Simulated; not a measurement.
GdClO, space group P4/nmm: magnon branches.

Computed with an electronic-structure code: LDA with U = 7.8 eV on Gd f; plane-wave spin-polarised DFT, collinear, default PAW files, exchange couplings from one run's states. Settings: cutoff 420 eV, 6×6×2 k-mesh, Fermi-Dirac occupations, smearing width 0.05 eV, search for lower states off, 6×6×2 mesh for the sums, bands up to c186, constrained moments, PAW set soft 2, starting moments 6.9 -6.9 6.9 -6.9 0 0 0 0 0 0 0 0 μB. The program's warnings: stability check not made. Functional: LDA with U = 7.8 eV on Gd f. The state is antiferromagnetic and need not be the lowest. Couplings at constrained moments. Couplings of f moments are uncertain: rigid ones can be several times the constrained ones, and both can miss. The cell is a computed entry of a database, at its computed volume; whether it is the phase that this substance takes at low temperature was not checked, so the results belong to this structure alone. The program's own search for lower states was off in the run that this rests on.

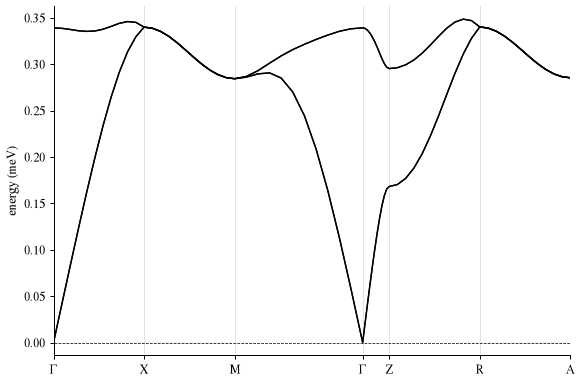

Magnon branches along the path.

Describe the result.

Without anisotropy a common turn of all spins costs nothing, so the lowest branch starts at zero at Γ. It rises linearly in q, as in an antiferromagnet. On this path the spectrum ends at 0.348 meV (between Z and R). No branch goes negative on this path.

Adiabatic magnons with no anisotropy gap and no damping. The magnon branches at the labelled points (meV):

| point | branch 1 | branch 2 | branch 3 | branch 4 |
| --- | --- | --- | --- | --- |
| Γ | 0.0 | 0.0 | 0.3 | 0.3 |
| X | 0.3 | 0.3 | 0.3 | 0.3 |
| M | 0.3 | 0.3 | 0.3 | 0.3 |
| Γ | 0.0 | 0.0 | 0.3 | 0.3 |
| Z | 0.2 | 0.2 | 0.3 | 0.3 |
| R | 0.3 | 0.3 | 0.3 | 0.3 |
| A | 0.3 | 0.3 | 0.3 | 0.3 |

Cost of the run (SCF, exchange couplings and bands, from a saved state, LDA+U, spin-polarised, GdClO, 12 atoms, k-mesh 6×6×2, cutoff 420 eV): 3.6 min of wall time on 4 threads of AMD EPYC 7B13 (Zen 3), shared host. The earlier runs whose files it reads are not counted.

[Hosts, paths, dates, database ids (printed as entryN), source tags and the programs' standing remarks are cut or masked in the printed files.]

[Where a cell is said to come from a database of computed structures, the database is the Materials Project.]
